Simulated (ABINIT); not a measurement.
# Phonon dispersion of ZnS

ZnS in the cubic space group F4̄3m, a = 5.295 Å. The phonons were computed with LDA in ABINIT by density-functional perturbation theory on 4 × 4 × 4 wavevectors (a plane-wave cutoff of 1034 eV and 12 × 12 × 12 k-points), at the computed lattice constants. Acoustic and optical branches have colours of their own. The density of states is smoothed a little.

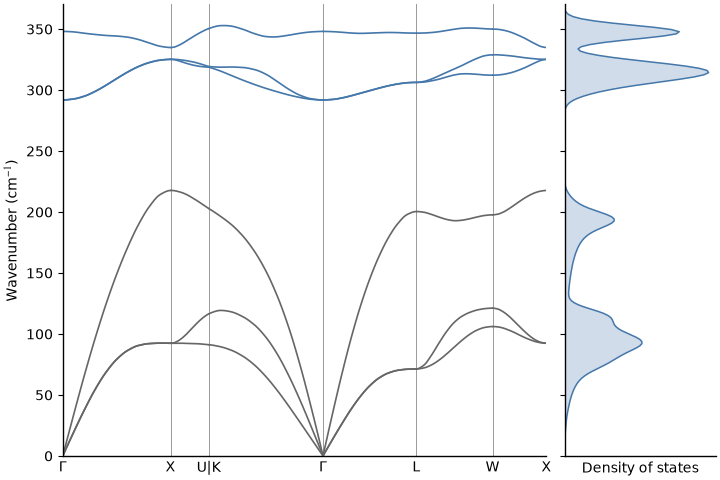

**How many atoms does the primitive cell hold, judging by the number of branches?** Two: there are 6 branches, three for each atom.

**What is the highest frequency on the path, in cm⁻¹ and in THz?** 353 cm⁻¹, which is 10.58 THz.

**Which of the acoustic branches coincide along a line from Γ?** Along Γ–X, for example, the two lowest branches coincide: they are the transverse acoustic pair, which reaches 92.4 cm⁻¹ at X.

**What do the slopes of the acoustic branches at Γ tell?** The slopes of the acoustic branches next to Γ give speeds of sound towards X of 3.1 km/s for the two transverse waves and 5.3 km/s for the longitudinal one.

Wall times in the study that this comes from, which may hold more runs than are used here (ABINIT, LDA, ZnS, 2 atoms, k-mesh 12×12×12, cutoff 38 Ha), on shared hosts:

| run | q-mesh | hardware | wall time |
| --- | --- | --- | --- |
| single point | – | 16 MPI ranks of Arm Neoverse V2 | 12 s |
| phonons by linear response | 4×4×4 | 16 MPI ranks of Arm Neoverse V2 | 65 min |
| phonon dispersion | 4×4×4 | 1 thread of Arm Neoverse V2 | 0.68 s |

Each time is that of one step. Some steps read the files of earlier runs, which need not all be listed here.
